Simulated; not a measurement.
# How the atoms sit in Ba₃Nb₂ZnO₉

Ba₃Nb₂ZnO₉ (space group P3̄m1, No. 164), with a = 5.753 Å and c = 7.068 Å. Cell and atoms were relaxed with PBEsol.

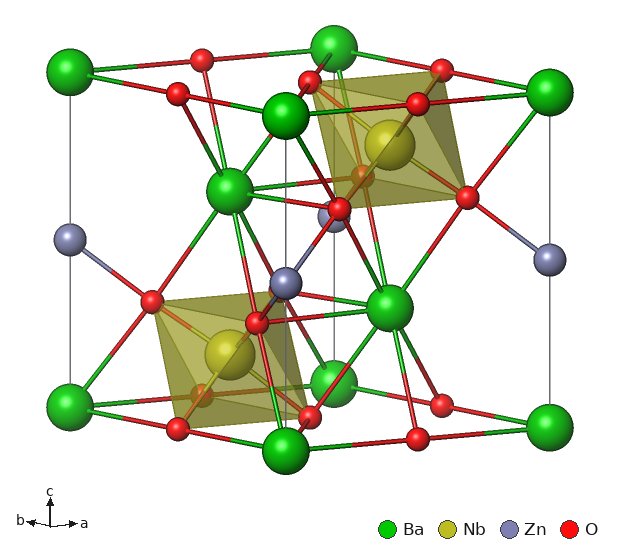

The Nb atoms sit inside the shaded polyhedra. Thin lines mark the conventional cell.

Each Ba has twelve O neighbours, 2.86–2.90 Å away, at the corners of a cuboctahedron. Each Nb has six O neighbours, three at 1.92 Å and three at 2.08 Å, at the corners of a distorted octahedron. Each Zn has six O neighbours, 2.11 Å away, at the corners of an octahedron. The BaO₁₂ cuboctahedra share faces and corners with one another. The NbO₆ octahedra share corners with one another. The bonds link all atoms into one three-dimensional net.

The conventional cell holds 1 formula unit in 202.6 Å³, which makes a density of 6.62 g/cm³. Whether Ba₃Nb₂ZnO₉ takes this structure at room conditions isn't tested here.

Cost of the run (cell relaxation, PBEsol, Ba3Nb2ZnO9, 15 atoms, k-mesh 5×5×4, cutoff 420 eV): 3.1 min of wall time on 1 thread of Arm Neoverse V1, shared host.
